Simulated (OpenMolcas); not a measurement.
## Multiconfigurational calculation, with input and output: Cr⁴⁺

- system: Cr⁴⁺, among 5 point charges of −2 e at 2.21 Å, square pyramid (C4v), axial distortion 0.88, whose field is part of the energies.
- method: state-averaged CASSCF, active space 2 electrons in the shell 3d, basis ANO-RCC-VDZP, DKH2 scalar Hamiltonian, spin-orbit coupling by RASSI with atomic mean-field integrals (OpenMolcas)

**Input file**
```
&GATEWAY
Coord
1

Cr 0.0 0.0 0.0
Basis=ANO-RCC-VDZP
Group=NoSym
NoMove
AngMom=0.0 0.0 0.0
AMFI
XField
5 Angstrom 0
2.210000 0.000000 0.000000 -2.000000
0.000000 2.210000 0.000000 -2.000000
-2.210000 0.000000 0.000000 -2.000000
0.000000 -2.210000 0.000000 -2.000000
0.000000 0.000000 1.944800 -2.000000
&SEWARD
&RASSCF
FileOrb=start.orb
Symmetry=1
Spin=3
nActEl=2 0 0
Inactive=9
Ras2=5
CIRoot=10 10 1
SDav=10
CIMx=300
Iter=120 100
PrWF=0.3
OrbListing=Nothing
MaxOrb=0
>>> COPY $Project.JobIph JOB001
&RASSCF
FileOrb=start.orb
Symmetry=1
Spin=1
nActEl=2 0 0
Inactive=9
Ras2=5
CIRoot=15 15 1
SDav=15
CIMx=300
Iter=120 100
PrWF=0.3
OrbListing=Nothing
MaxOrb=0
>>> COPY $Project.JobIph JOB002
&RASSI
NrOfJobIphs=2 10 15
1 2 3 4 5 6 7 8 9 10
1 2 3 4 5 6 7 8 9 10 11 12 13 14 15
IphNames
JOB001
JOB002
EJob
SpinOrbit
DIPRint=1.0
SOCoupling=1000.0
Subsets=2
Property=9
'ANGMOM' 1 'ANGMOM' 2 'ANGMOM' 3 'MLTPL  1' 1 'MLTPL  1' 2 'MLTPL  1' 3
'AMFI' 1 'AMFI' 2 'AMFI' 3
SOProperty=3
'ANGMOM' 1 'ANGMOM' 2 'ANGMOM' 3
```

The file start.orb holds starting orbitals from an earlier step. A driver script formed the levels outside the program, from RASSI's spin-orbit matrix and the active-space energies, averaged over the components of each term or state.

Hardware: 1 thread of Arm Neoverse V2, 24 GiB of memory available, shared host.

Launched with:
```bash
OMP_NUM_THREADS=1 MOLCAS_MEM=1689 MOLCAS_PROJECT=a pymolcas a.inp > a.log  # once for each step of the input, in one work folder
```

**Log (extracts)**
```
--- SEWARD ---
Basis set label: CR.ANO-RCC...5S4P2D1F.

      Electronic valence basis set:
      ------------------
      Associated Effective Charge  24.000000 au
      Associated Actual Charge     24.000000 au
      Nuclear Model: Point charge

      Shell  nPrim  nBasis  Cartesian Spherical Contaminant
         s      21       5        X
         p      15       4        X
         d      10       2                 X
         f       6       1                 X
                  Relativistic Douglas-Kroll-Hess integrals:
                    - DKH order of Hamiltonian: 2
                    - DKH order of Properties : 0
                  Atomic mean-field integrals
--- RASSCF ---
Wave function specifications:
      -----------------------------

      Number of closed shell electrons          18
      Number of electrons in active shells       2
      Max number of holes in RAS1 space          0
      Max nr of electrons in RAS3 space          0
      Number of inactive orbitals                9
      Number of active orbitals                  5
      Number of secondary orbitals              20
      Spin quantum number                      1.0
      State symmetry                             1
Orbital specifications:
      -----------------------

      Symmetry species                           1
                                                 a
      Frozen orbitals                            0
      Inactive orbitals                          9
      Active orbitals                            5
      RAS1 orbitals                              0
      RAS2 orbitals                              5
      RAS3 orbitals                              0
      Secondary orbitals                        20
      Deleted orbitals                           0
      Number of basis functions                 34
      Number of CSFs                            10
      Number of root(s) required                10
      Iter CI   SX   CI       RASSCF       Energy    max ROT     max BLB   max BLB  Level Ln srch  Step   QN
          iter iter root      energy       change     param      element    value   shift minimum  type update
 Nr of preliminary CI iterations:   1
      Total energies have been shifted. Add                -1000.00 au
        1   1    9    0   -55.36248835    0.00E+00  -2.94E-01*   8  21 1 -5.97E-01*  0.00   0.00    SX    NO
        2   1    8    0   -55.81237460   -4.50E-01*  4.71E-02    9  22 1  1.76E-01*  0.02   0.00    SX    NO
        3   1    8    0   -55.82347743   -1.11E-02* -6.15E-02    8  21 1 -3.07E-02*  0.00   0.00    SX    NO
        4   1    8    0   -55.82440320   -9.26E-04*  7.55E-02    9  22 1  1.75E-02*  0.00   0.00    SX    NO
        5   1    8    0   -55.82406800    3.35E-04* -5.39E-02   12  19 1 -1.25E-02*  0.00   0.46    SX   YES
        6   1    7    0   -55.82522328   -1.16E-03*  1.32E-02   12  15 1 -3.56E-03*  0.00   0.80    QN   YES
        7   1    7    0   -55.82530203   -7.87E-05* -1.45E-03    9  22 1  1.02E-03*  0.00   0.91    QN   YES
        8   1    7    0   -55.82530366   -1.63E-06*  3.16E-04    9  22 1 -3.60E-04*  0.00   0.76    QN   YES
        9   1    6    0   -55.82530391   -2.53E-07* -6.17E-05   12  19 1  1.79E-05   0.00   0.95    QN   YES
       10   1    5    0   -55.82530392   -2.35E-09  -1.13E-05    8  21 1  1.01E-05   0.00   0.80    QN   YES
      Convergence after 10 iterations
       11   1    5    0   -55.82530392   -2.43E-10  -1.13E-05    8  21 1 -1.16E-06   0.00   0.80    QN   YES
      Natural orbitals and occupation numbers for root  1
      sym 1:   0.128783   0.871217  -0.000000   0.871217   0.128783
      Natural orbitals and occupation numbers for root  2
      sym 1:   0.080018   0.919982   0.919982   0.080018   0.000000
      Natural orbitals and occupation numbers for root  3
      sym 1:   0.919982   0.080018   0.080018   0.919982  -0.000000
::    RASSCF root number  1 Total energy:  -1055.85888047
::    RASSCF root number  2 Total energy:  -1055.85600707
::    RASSCF root number  3 Total energy:  -1055.85600707
::    RASSCF root number  4 Total energy:  -1055.85075683
::    RASSCF root number  5 Total energy:  -1055.84874151
::    RASSCF root number  6 Total energy:  -1055.84874151
::    RASSCF root number  7 Total energy:  -1055.84198211
::    RASSCF root number  8 Total energy:  -1055.76845281
::    RASSCF root number  9 Total energy:  -1055.76845281
::    RASSCF root number 10 Total energy:  -1055.75501699
--- RASSCF ---
Wave function specifications:
      -----------------------------

      Number of closed shell electrons          18
      Number of electrons in active shells       2
      Max number of holes in RAS1 space          0
      Max nr of electrons in RAS3 space          0
      Number of inactive orbitals                9
      Number of active orbitals                  5
      Number of secondary orbitals              20
      Spin quantum number                      0.0
      State symmetry                             1
Orbital specifications:
      -----------------------

      Symmetry species                           1
                                                 a
      Frozen orbitals                            0
      Inactive orbitals                          9
      Active orbitals                            5
      RAS1 orbitals                              0
      RAS2 orbitals                              5
      RAS3 orbitals                              0
      Secondary orbitals                        20
      Deleted orbitals                           0
      Number of basis functions                 34
      Number of CSFs                            15
      Number of root(s) required                15
      Iter CI   SX   CI       RASSCF       Energy    max ROT     max BLB   max BLB  Level Ln srch  Step   QN
          iter iter root      energy       change     param      element    value   shift minimum  type update
 Nr of preliminary CI iterations:   1
      Total energies have been shifted. Add                -1000.00 au
        1   1    8    0   -55.74049199    0.00E+00  -1.55E-02   14  27 1 -8.09E-03*  0.00   0.00    SX    NO
        2   1    7    0   -55.74101913   -5.27E-04*  1.33E-02    7  22 1 -9.34E-03*  0.00   0.00    SX    NO
        3   1    7    0   -55.74107465   -5.55E-05*  1.36E-02    9  21 1  4.26E-03*  0.00   0.00    SX    NO
        4   1    7    0   -55.74108310   -8.45E-06*  1.36E-02    9  21 1 -2.47E-03*  0.00   0.00    SX    NO
        5   1    7    0   -55.74108648   -3.38E-06*  1.30E-02   12  19 1  1.78E-03*  0.00   0.51    SX   YES
        6   1    7    0   -55.74109430   -7.81E-06*  6.04E-03   12  15 1  1.65E-03*  0.00   0.52    LS   YES
        7   1    6    0   -55.74113088   -3.66E-05* -2.54E-04    7  22 1  1.61E-04*  0.00   1.02    QN   YES
        8   1    6    0   -55.74113093   -5.06E-08* -3.70E-05    7  22 1 -7.68E-05   0.00   0.74    QN   YES
        9   1    5    0   -55.74113094   -8.96E-09   4.84E-06   12  19 1  1.23E-06   0.00   0.98    QN   YES
      Convergence after  9 iterations
       10   1    5    0   -55.74113094   -2.30E-11   4.84E-06    9  21 1  6.35E-07   0.00   0.98    QN   YES
      Natural orbitals and occupation numbers for root  1
      sym 1:   0.408712   0.591288   0.408712   0.591288  -0.000000
      Natural orbitals and occupation numbers for root  2
      sym 1:  -0.000000   0.696229   0.303771   0.696229   0.303771
      Natural orbitals and occupation numbers for root  3
      sym 1:   0.000000   0.685106   0.685106   0.314894   0.314894
::    RASSCF root number  1 Total energy:  -1055.78420940
::    RASSCF root number  2 Total energy:  -1055.78092044
::    RASSCF root number  3 Total energy:  -1055.78008409
::    RASSCF root number  4 Total energy:  -1055.78008409
::    RASSCF root number  5 Total energy:  -1055.77558601
::    RASSCF root number  6 Total energy:  -1055.74598964
::    RASSCF root number  7 Total energy:  -1055.74564178
::    RASSCF root number  8 Total energy:  -1055.74564178
::    RASSCF root number  9 Total energy:  -1055.74450336
::    RASSCF root number 10 Total energy:  -1055.73831627
::    RASSCF root number 11 Total energy:  -1055.73694456
::    RASSCF root number 12 Total energy:  -1055.73694456
::    RASSCF root number 13 Total energy:  -1055.72493996
::    RASSCF root number 14 Total energy:  -1055.72420420
::    RASSCF root number 15 Total energy:  -1055.57295392
--- RASSI ---
SPIN-FREE ENERGIES:
  (Shifted by EMIN (a.u.) =      -1055.8588804739)

 SF State       Relative EMIN(au)   Rel lowest level(eV)    D:o, cm**(-1)      L_eff

     1             0.0000000000        0.0000000000              0.0000         3.0
     2             0.0028734075        0.0781894013            630.6401         3.0
     3             0.0028734075        0.0781894013            630.6401         3.0
     4             0.0081236410        0.2210555331           1782.9331         3.0
     5             0.0101389684        0.2758953843           2225.2463         3.0
     6             0.0101389684        0.2758953843           2225.2463         3.0
     7             0.0168983620        0.4598278543           3708.7618         3.0
    11             0.0746710787        2.0319035647          16388.4075         2.1
    12             0.0779600294        2.1214004724          17110.2487         2.2
    13             0.0787963794        2.1441587148          17293.8063         2.0
    14             0.0787963794        2.1441587148          17293.8063         2.0
    15             0.0832944649        2.2665578567          18281.0220         2.0
     8             0.0904276685        2.4606622149          19846.5792         1.0
     9             0.0904276685        2.4606622149          19846.5792         1.0
    10             0.1038634796        2.8262692610          22795.3989         1.0
    16             0.1128908359        3.0719161389          24776.6746         4.0
    17             0.1132386898        3.0813817274          24853.0197         4.0
    18             0.1132386898        3.0813817274          24853.0197         4.0
    19             0.1143771181        3.1123599396          25102.8758         4.0
    20             0.1205642085        3.2807192459          26460.7852         3.9
    21             0.1219359175        3.3180453484          26761.8405         4.0
    22             0.1219359175        3.3180453484          26761.8405         4.0
    23             0.1339405167        3.6447071347          29396.5455         4.0
    24             0.1346762727        3.6647280759          29558.0253         4.0
    25             0.2859265492        7.7804577675          62753.6240         0.1
     Dipole printing threshold changed to   1.00000000E+00

++ Dipole transition strengths (spin-free states):
   -----------------------------------------------
     for osc. strength at least  1.00000000E+00

  ( Max oscillator strength is only    5.7141046263719861E-006 )
--
Eigenvalues of complex Hamiltonian:
   -----------------------------------
  (Shifted by EMIN (a.u.) =      -1055.8588804739)

 SO State       Relative EMIN(au)   Rel lowest level(eV)    D:o, cm**(-1)     J-value

     1            -0.0015681290        0.0000000000              0.0000         2.3
     2            -0.0008870159        0.0185340317            149.4870         2.5
     3            -0.0008870159        0.0185340317            149.4870         2.5
     4             0.0016612651        0.0878762909            708.7701         1.8
     5             0.0024498162        0.1093338599            881.8371         2.4
     6             0.0027377578        0.1171691482            945.0329         2.8
     7             0.0030944403        0.1268749743           1023.3157         2.9
     8             0.0030944403        0.1268749743           1023.3157         2.9
     9             0.0041289395        0.1550251326           1250.3620         3.6
    10             0.0083230756        0.2691533902           2170.8685         2.9
    11             0.0083230756        0.2691533902           2170.8685         2.9
    12             0.0083423888        0.2696789274           2175.1072         1.8
    13             0.0086825520        0.2789352388           2249.7644         2.6
    14             0.0091400377        0.2913840588           2350.1709         3.0
    15             0.0099367236        0.3130629879           2525.0233         2.1
    16             0.0099367236        0.3130629879           2525.0233         2.1
    17             0.0118139644        0.3641453124           2937.0300         1.8
    18             0.0119030139        0.3665684716           2956.5741         2.0
    19             0.0174441165        0.5173495550           4172.7056         3.1
    20             0.0174441910        0.5173515820           4172.7219         2.8
    21             0.0174441910        0.5173515820           4172.7219         2.8
    22             0.0744996498        2.0699097110          16694.9477         1.1
    23             0.0776751945        2.1563206836          17391.8992         1.3
    24             0.0785762824        2.1808405341          17589.6651         1.8
    25             0.0785762824        2.1808405341          17589.6651         1.8
    26             0.0829560813        2.3000209327          18550.9199         2.0
    27             0.0896522008        2.4822316291          20020.5483         1.0
    28             0.0897348117        2.4844795860          20038.6793         0.9
    29             0.0905826112        2.5075493849          20224.7497         1.2
    30             0.0905826112        2.5075493849          20224.7497         1.2
    31             0.0914588804        2.5313938849          20417.0686         1.0
    32             0.0915440514        2.5337115049          20435.7615         1.0
    33             0.1039992911        2.8726358444          23169.3706         1.4
    34             0.1039992911        2.8726358444          23169.3706         1.4
    35             0.1041074148        2.8755780380          23193.1010         1.7
    36             0.1129134864        3.1152034554          25125.8103         4.0
    37             0.1132654789        3.1247816594          25203.0638         3.8
    38             0.1132654789        3.1247816594          25203.0638         3.8
    39             0.1144088814        3.1558952267          25454.0116         3.5
    40             0.1206019527        3.3244172804          26813.2336         3.4
    41             0.1219614354        3.3614106911          27111.6056         2.9
Weights of the five most important spin-orbit-free states for each spin-orbit state.

 SO State  Total energy (au)           Spin-free states, spin, and weights
 -------------------------------------------------------------------------------------------------------
    1        -0.001568       1 1.0  0.7422    2 1.0  0.1180    3 1.0  0.1180    5 1.0  0.0106    6 1.0  0.0106
    2        -0.000887       1 1.0  0.8039    3 1.0  0.1693    2 1.0  0.0120    6 1.0  0.0069    4 1.0  0.0063
    3        -0.000887       1 1.0  0.8039    2 1.0  0.1693    3 1.0  0.0120    5 1.0  0.0069    4 1.0  0.0063
    4         0.001661       2 1.0  0.4271    3 1.0  0.4271    4 1.0  0.1051    5 1.0  0.0200    6 1.0  0.0200
    5         0.002450       2 1.0  0.4763    3 1.0  0.4763    5 1.0  0.0234    6 1.0  0.0234    7 1.0  0.0004
    6         0.002738       2 1.0  0.4880    3 1.0  0.4880    5 1.0  0.0120    6 1.0  0.0120   23 0.0  0.0000
    7         0.003094       3 1.0  0.7287    1 1.0  0.1830    4 1.0  0.0815    7 1.0  0.0037    6 1.0  0.0023
    8         0.003094       2 1.0  0.7287    1 1.0  0.1830    4 1.0  0.0815    7 1.0  0.0037    5 1.0  0.0023
    9         0.004129       3 1.0  0.3731    2 1.0  0.3731    1 1.0  0.2489    5 1.0  0.0023    6 1.0  0.0023
   10         0.008323       4 1.0  0.8756    3 1.0  0.0443    2 1.0  0.0441    7 1.0  0.0275    6 1.0  0.0030
   11         0.008323       4 1.0  0.8756    2 1.0  0.0443    3 1.0  0.0441    7 1.0  0.0275    5 1.0  0.0030
   12         0.008342       6 1.0  0.4471    5 1.0  0.4471    7 1.0  0.0626    2 1.0  0.0210    3 1.0  0.0210
```

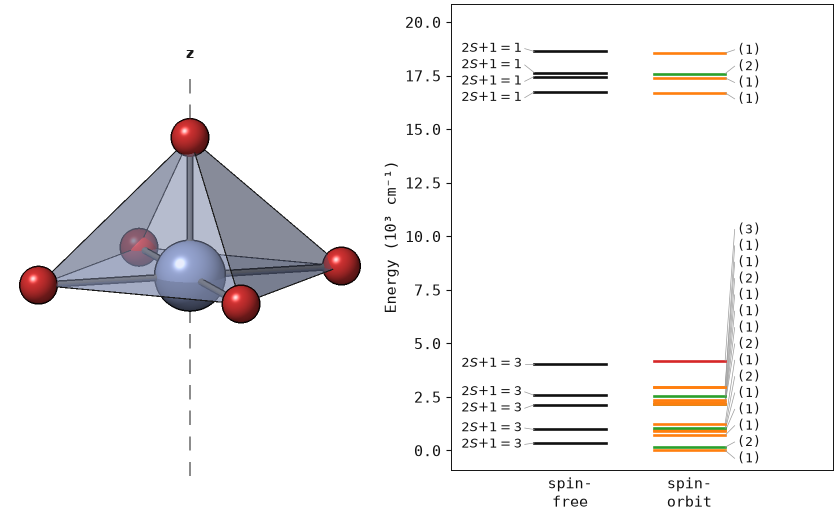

*Cr⁴⁺ (3d²) among 5 point charges of −2 e at 2.21 Å, arranged as: square pyramid (C4v), axial distortion 0.88, with its levels. Labels give the representation in O, Td, D4 or D3 as the site allows (double group for half-integer spin) where it could be assigned and, in brackets, the degeneracy; spin-free states, where drawn, share the zero of the spin-orbit levels.*

The ground level is non-degenerate, 100 % from states of spin multiplicity 3. The next level lies at 149 cm⁻¹.

**Key numbers**

| quantity | value |
| --- | --- |
| outcome | converged |
| energy of the lowest spin-free term | −1055.85888 hartree |
| energy of the lowest spin-orbit level | −1055.86045 hartree |
| largest spread among components of a term | 0.0 cm⁻¹ |
| wall time | 4.7 s |

**Remarks**

Without dynamic correlation the splittings between terms come out too large, often by 20 to 50 %. Caveats: point charges lack covalency, field too small at true ligand charges.
